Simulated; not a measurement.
# Bands of Cu₃N along high-symmetry lines

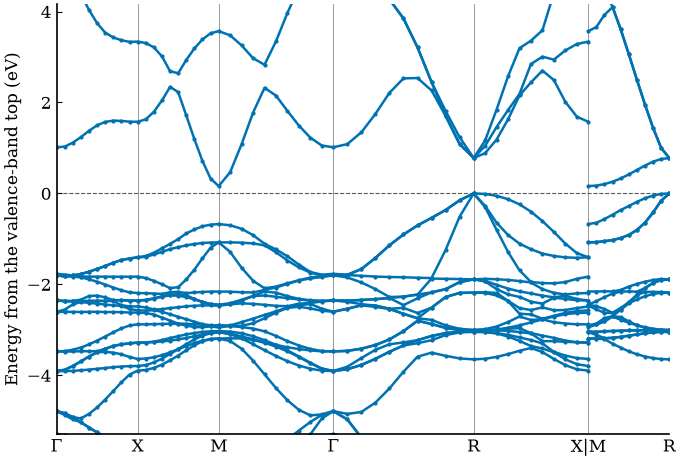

Cu₃N (space group Pm3̄m, No. 221), a = 3.807 Å. The plot shows bands calculated with the PBEsol functional (a plane-wave cutoff of 300 eV and 6 × 6 × 6 k-points). Dots are the computed points. Zero is the top of the valence band.

On the lines shown, the highest filled state is at R, the lowest empty one at M. The gap between them is 0.16 eV and indirect; the smallest vertical gap is 0.69 eV, between M and R (about 40 % of the way from M). Gaps from PBEsol tend to fall short of measured ones, often by a third or more.

Run time: 19 s on 4 threads of Arm Neoverse V1, shared host (SCF, optical response and bands, PBEsol, Cu3N, 4 atoms, k-mesh 6×6×6, cutoff 300 eV, dense mesh 10×10×10).
